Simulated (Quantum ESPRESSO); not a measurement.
# The states of the two spins in KCrO2, part 2 of 2

Aim: the densities of states of KCrO2 in the lowest state of several starts.

Quantum ESPRESSO 7.5; PBEsol; plane waves with GBRV 1.5 PBE potentials, no spin-orbit coupling.

So far, absolute magnetization (μB): step 2 (ground-state run) 6.04.

## 3. Post-processing

Level of this step: PBEsol; plane waves with GBRV 1.5 PBE potentials, no spin-orbit coupling, projections on orthogonalised atomic orbitals (Quantum ESPRESSO).

projwfc.in

```
&PROJWFC
  prefix = 'pwscf'
  outdir = './tmp'
  filpdos = 'pdos'
  ngauss = 0
  degauss = 0.01
  DeltaE = 0.05
  Emin = 2.94
  Emax = 16.94
/
```

Command:

```
$ OMP_NUM_THREADS=1 mpirun -n 4 projwfc.x -nk 4 -in projwfc.in > projwfc.out
```

Log:

```text
[banner, memory and clock lines left out]
Program PROJWFC v.7.5 starts

     [... lines left out ...]
     IMPORTANT: XC functional enforced from input :
     Exchange-correlation= PBESOL
                           (   1   4  10   8   0   0   0)
     Any further DFT definition will be discarded
     Please, verify this is what you really want

     G-vector sticks info

     Check: negative core charge=   -0.000005

     negative rho (up, down):  3.841E-03 3.841E-03

     Gaussian broadening (read from input): ngauss,degauss=   0    0.010000

     Calling projwave ....

  Problem Sizes
  natomwfc =           52
  nbnd     =           51
  nkstot   =          156
  npwx     =         2782
  nkb      =          124

     Atomic states used for projection
     (read from pseudopotential files):

     state #   1: atom   1 (K  ), wfc  1 (l=0 m= 1)
     state #   2: atom   1 (K  ), wfc  2 (l=1 m= 1)
     state #   3: atom   1 (K  ), wfc  2 (l=1 m= 2)
     state #   4: atom   1 (K  ), wfc  2 (l=1 m= 3)
     state #   5: atom   1 (K  ), wfc  3 (l=0 m= 1)
     state #   6: atom   1 (K  ), wfc  4 (l=1 m= 1)
     state #   7: atom   1 (K  ), wfc  4 (l=1 m= 2)
     state #   8: atom   1 (K  ), wfc  4 (l=1 m= 3)
     state #   9: atom   2 (K  ), wfc  1 (l=0 m= 1)
     state #  10: atom   2 (K  ), wfc  2 (l=1 m= 1)
     state #  11: atom   2 (K  ), wfc  2 (l=1 m= 2)
     state #  12: atom   2 (K  ), wfc  2 (l=1 m= 3)
     state #  13: atom   2 (K  ), wfc  3 (l=0 m= 1)
     state #  14: atom   2 (K  ), wfc  4 (l=1 m= 1)
     state #  15: atom   2 (K  ), wfc  4 (l=1 m= 2)
     state #  16: atom   2 (K  ), wfc  4 (l=1 m= 3)
     state #  17: atom   3 (Cr1), wfc  1 (l=0 m= 1)
     state #  18: atom   3 (Cr1), wfc  2 (l=1 m= 1)
     state #  19: atom   3 (Cr1), wfc  2 (l=1 m= 2)
     state #  20: atom   3 (Cr1), wfc  2 (l=1 m= 3)
     state #  21: atom   3 (Cr1), wfc  3 (l=0 m= 1)
     state #  22: atom   3 (Cr1), wfc  4 (l=2 m= 1)
     state #  23: atom   3 (Cr1), wfc  4 (l=2 m= 2)
     state #  24: atom   3 (Cr1), wfc  4 (l=2 m= 3)
     state #  25: atom   3 (Cr1), wfc  4 (l=2 m= 4)
     state #  26: atom   3 (Cr1), wfc  4 (l=2 m= 5)
     state #  27: atom   4 (Cr2), wfc  1 (l=0 m= 1)
     state #  28: atom   4 (Cr2), wfc  2 (l=1 m= 1)
     state #  29: atom   4 (Cr2), wfc  2 (l=1 m= 2)
     state #  30: atom   4 (Cr2), wfc  2 (l=1 m= 3)
     state #  31: atom   4 (Cr2), wfc  3 (l=0 m= 1)
     state #  32: atom   4 (Cr2), wfc  4 (l=2 m= 1)
     state #  33: atom   4 (Cr2), wfc  4 (l=2 m= 2)
     state #  34: atom   4 (Cr2), wfc  4 (l=2 m= 3)
     state #  35: atom   4 (Cr2), wfc  4 (l=2 m= 4)
     state #  36: atom   4 (Cr2), wfc  4 (l=2 m= 5)
     state #  37: atom   5 (O  ), wfc  1 (l=0 m= 1)
     state #  38: atom   5 (O  ), wfc  2 (l=1 m= 1)
     state #  39: atom   5 (O  ), wfc  2 (l=1 m= 2)
     state #  40: atom   5 (O  ), wfc  2 (l=1 m= 3)
     state #  41: atom   6 (O  ), wfc  1 (l=0 m= 1)
     state #  42: atom   6 (O  ), wfc  2 (l=1 m= 1)
     state #  43: atom   6 (O  ), wfc  2 (l=1 m= 2)
     state #  44: atom   6 (O  ), wfc  2 (l=1 m= 3)
     state #  45: atom   7 (O  ), wfc  1 (l=0 m= 1)
     state #  46: atom   7 (O  ), wfc  2 (l=1 m= 1)
     state #  47: atom   7 (O  ), wfc  2 (l=1 m= 2)
     state #  48: atom   7 (O  ), wfc  2 (l=1 m= 3)
     state #  49: atom   8 (O  ), wfc  1 (l=0 m= 1)
     state #  50: atom   8 (O  ), wfc  2 (l=1 m= 1)
     state #  51: atom   8 (O  ), wfc  2 (l=1 m= 2)
     state #  52: atom   8 (O  ), wfc  2 (l=1 m= 3)

 [... projections of the bands left out ...]

Lowdin Charges:

     Atom #   1: total charge =   8.6322, s =  2.0068, p =  6.6254, d =  0.0000,
                 spin up      =   4.3161, s =  1.0034,
                 spin up      =   4.3161, p =  3.3127, pz=  1.1171, px=  1.0978, py=  1.0977,
                 spin up      =   4.3161, d =  0.0000, dz2=  0.0000, dxz=  0.0000, dyz=  0.0000, dx2-y2=  0.0000, dxy=  0.0000,
                 spin down    =   4.3161, s =  1.0034,
                 spin down    =   4.3161, p =  3.3127, pz=  1.1171, px=  1.0978, py=  1.0977,
                 spin down    =   4.3161, d =  0.0000, dz2=  0.0000, dxz=  0.0000, dyz=  0.0000, dx2-y2=  0.0000, dxy=  0.0000,
                 polarization =  -0.0000, s = -0.0000, p = -0.0000, d =  0.0000,
     Atom #   2: total charge =   8.6322, s =  2.0068, p =  6.6254, d =  0.0000,
                 spin up      =   4.3161, s =  1.0034,
                 spin up      =   4.3161, p =  3.3127, pz=  1.1171, px=  1.0978, py=  1.0977,
                 spin up      =   4.3161, d =  0.0000, dz2=  0.0000, dxz=  0.0000, dyz=  0.0000, dx2-y2=  0.0000, dxy=  0.0000,
                 spin down    =   4.3161, s =  1.0034,
                 spin down    =   4.3161, p =  3.3127, pz=  1.1171, px=  1.0978, py=  1.0977,
                 spin down    =   4.3161, d =  0.0000, dz2=  0.0000, dxz=  0.0000, dyz=  0.0000, dx2-y2=  0.0000, dxy=  0.0000,
                 polarization =  -0.0000, s = -0.0000, p = -0.0000, d =  0.0000,
     Atom #   3: total charge =  12.5755, s =  2.3350, p =  5.9918, d =  4.2487,
                 spin up      =   7.7294, s =  1.1784,
                 spin up      =   7.7294, p =  2.9962, pz=  0.9985, px=  0.9989, py=  0.9988,
                 spin up      =   7.7294, d =  3.5548, dz2=  0.9624, dxz=  0.5911, dyz=  0.5903, dx2-y2=  0.7206, dxy=  0.6904,
                 spin down    =   4.8461, s =  1.1566,
                 spin down    =   4.8461, p =  2.9956, pz=  0.9982, px=  0.9986, py=  0.9988,
                 spin down    =   4.8461, d =  0.6939, dz2=  0.0851, dxz=  0.1763, dyz=  0.1649, dx2-y2=  0.1336, dxy=  0.1339,
                 polarization =   2.8833, s =  0.0218, p =  0.0006, d =  2.8609,
     Atom #   4: total charge =  12.5754, s =  2.3350, p =  5.9918, d =  4.2486,
                 spin up      =   4.8460, s =  1.1566,
                 spin up      =   4.8460, p =  2.9956, pz=  0.9982, px=  0.9986, py=  0.9988,
                 spin up      =   4.8460, d =  0.6939, dz2=  0.0851, dxz=  0.1763, dyz=  0.1649, dx2-y2=  0.1336, dxy=  0.1339,
                 spin down    =   7.7294, s =  1.1784,
                 spin down    =   7.7294, p =  2.9962, pz=  0.9985, px=  0.9989, py=  0.9988,
                 spin down    =   7.7294, d =  3.5548, dz2=  0.9624, dxz=  0.5911, dyz=  0.5903, dx2-y2=  0.7206, dxy=  0.6904,
                 polarization =  -2.8833, s = -0.0218, p = -0.0006, d = -2.8609,
     Atom #   5: total charge =   6.7968, s =  1.7562, p =  5.0406, d =  0.0000,
                 spin up      =   3.3965, s =  0.8781,
                 spin up      =   3.3965, p =  2.5183, pz=  0.8595, px=  0.8119, py=  0.8469,
                 spin up      =   3.3965, d =  0.0000, dz2=  0.0000, dxz=  0.0000, dyz=  0.0000, dx2-y2=  0.0000, dxy=  0.0000,
                 spin down    =   3.4003, s =  0.8781,
                 spin down    =   3.4003, p =  2.5222, pz=  0.8544, px=  0.8513, py=  0.8165,
                 spin down    =   3.4003, d =  0.0000, dz2=  0.0000, dxz=  0.0000, dyz=  0.0000, dx2-y2=  0.0000, dxy=  0.0000,
                 polarization =  -0.0038, s =  0.0000, p = -0.0039, d =  0.0000,
     Atom #   6: total charge =   6.7968, s =  1.7562, p =  5.0406, d =  0.0000,
                 spin up      =   3.4003, s =  0.8781,
                 spin up      =   3.4003, p =  2.5222, pz=  0.8544, px=  0.8513, py=  0.8165,
                 spin up      =   3.4003, d =  0.0000, dz2=  0.0000, dxz=  0.0000, dyz=  0.0000, dx2-y2=  0.0000, dxy=  0.0000,
                 spin down    =   3.3965, s =  0.8781,
                 spin down    =   3.3965, p =  2.5183, pz=  0.8595, px=  0.8119, py=  0.8469,
                 spin down    =   3.3965, d =  0.0000, dz2=  0.0000, dxz=  0.0000, dyz=  0.0000, dx2-y2=  0.0000, dxy=  0.0000,
                 polarization =   0.0038, s = -0.0000, p =  0.0039, d =  0.0000,
     Atom #   7: total charge =   6.7968, s =  1.7562, p =  5.0406, d =  0.0000,
                 spin up      =   3.3965, s =  0.8781,
                 spin up      =   3.3965, p =  2.5183, pz=  0.8595, px=  0.8119, py=  0.8469,
                 spin up      =   3.3965, d =  0.0000, dz2=  0.0000, dxz=  0.0000, dyz=  0.0000, dx2-y2=  0.0000, dxy=  0.0000,
                 spin down    =   3.4003, s =  0.8781,
                 spin down    =   3.4003, p =  2.5222, pz=  0.8544, px=  0.8513, py=  0.8165,
                 spin down    =   3.4003, d =  0.0000, dz2=  0.0000, dxz=  0.0000, dyz=  0.0000, dx2-y2=  0.0000, dxy=  0.0000,
                 polarization =  -0.0038, s =  0.0000, p = -0.0039, d =  0.0000,
     Atom #   8: total charge =   6.7968, s =  1.7562, p =  5.0406, d =  0.0000,
                 spin up      =   3.4003, s =  0.8781,
                 spin up      =   3.4003, p =  2.5222, pz=  0.8544, px=  0.8513, py=  0.8165,
                 spin up      =   3.4003, d =  0.0000, dz2=  0.0000, dxz=  0.0000, dyz=  0.0000, dx2-y2=  0.0000, dxy=  0.0000,
                 spin down    =   3.3965, s =  0.8781,
                 spin down    =   3.3965, p =  2.5183, pz=  0.8595, px=  0.8119, py=  0.8469,
                 spin down    =   3.3965, d =  0.0000, dz2=  0.0000, dxz=  0.0000, dyz=  0.0000, dx2-y2=  0.0000, dxy=  0.0000,
                 polarization =   0.0038, s = -0.0000, p =  0.0039, d =  0.0000,
     Spilling Parameter:   0.0057
```

Run time: 4.2 s. Hardware: 4 MPI ranks of Arm Neoverse V2, shared host; peak memory 0.46 GiB.

The density of states has structure finer than the step of the table below, so its rows give means over 1 eV, whole bins alone (the curve runs from -9.00 to 5.05 eV). Peaks (eV: height): up -6.1: 5.41, -5.1: 4.69, -1.1: 4.91, 1.8: 5.67; down -6.1: 5.41, -5.1: 4.69, -1.1: 4.91, 1.8: 5.67; K1 p up -6.1: 0.0502, -5.0: 0.0349, 3.7: 0.186, 4.3: 0.202; K1 p down -6.1: 0.0502, -5.0: 0.0349, 3.7: 0.186, 4.3: 0.202; Cr3 d up -5.3: 0.609, -1.1: 4.02, 1.3: 1.85.

Gaussian broadening of 0.136 eV on the SCF mesh. Density of states against energy, zero at the Fermi level; means over each step; 7 of 10 lines; values in states/eV/cell:

```csv
energy (eV),up,down,K1 p up,K1 p down,Cr3 d up,Cr3 d down,Cr4 d up
-8,3.0e-4,3.0e-4,0,0,3.0e-5,1.3e-5,1.3e-5
-7,0.984,0.984,0.00869,0.00869,0.107,0.0392,0.0392
-6,3.54,3.54,0.0305,0.0305,0.404,0.165,0.165
-5,3.71,3.71,0.0228,0.0228,0.418,0.282,0.282
-4,2.82,2.82,0.0128,0.0128,0.123,0.0920,0.0920
-3,0.943,0.943,0.00763,0.00763,0.0143,0.00678,0.00678
-2,0.357,0.356,7.8e-4,7.8e-4,0.292,0.00768,0.00768
-1,2.64,2.64,0.00494,0.00494,2.14,0.0479,0.0479
0,4.0e-4,4.0e-4,0,0,2.6e-4,4.5e-5,4.5e-5
1,2.40,2.40,0.0182,0.0182,0.966,0.896,0.896
2,2.70,2.70,0.0180,0.0180,0.392,1.74,1.74
3,2.81,2.81,0.0829,0.0829,0.0267,1.47,1.47
4,1.05,1.05,0.142,0.142,0.00738,0.0575,0.0575
```

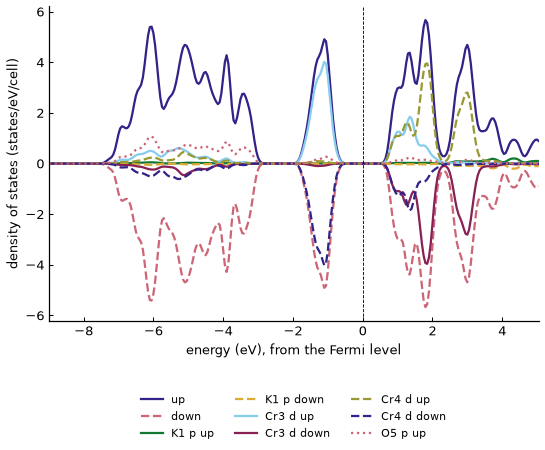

Density of states, plotted against energy. Down spins are drawn negative.

## 4. Outcome

```json
{"state": "antiferromagnetic", "largest moment in a sphere": "2.37 μB"}
```

Distinct peaks of the density of states (up) stand at -6.05, -5.10, -1.10, 1.80 and 3.00 eV; the one at 1.80 eV is strongest. These are Kohn–Sham states without spin–orbit coupling, on the mesh of the self-consistent run. The moments are opposed on like sites, so the totals of the two spins are equal and the projections on single atoms show the splitting. The pseudopotentials were made with another functional, an inconsistency that can move energies. Energies are free energies at an electronic temperature of 1580 K, which lowers moments and differences where the moments are itinerant. No Hubbard term acts here. In such compounds local and semilocal functionals without one often delocalise the d electrons, and can shrink or lose moments and miss the size, sign and order of the couplings.

[Logs and program files are shortened in this print: banners, set-up blocks, solver, clock and traceback lines can be left out without a mark of their own.]

[Logs are printed without paths, hosts, clocks, repeated set-up lines and the standing remarks that a program may print on its own settings, such as how far it seeks lower states.]

[Hosts, paths, dates, database ids (printed as entryN), source tags and the programs' standing remarks are cut or masked in the printed files.]

[Where a cell is said to come from a database of computed structures, the database is the Materials Project.]
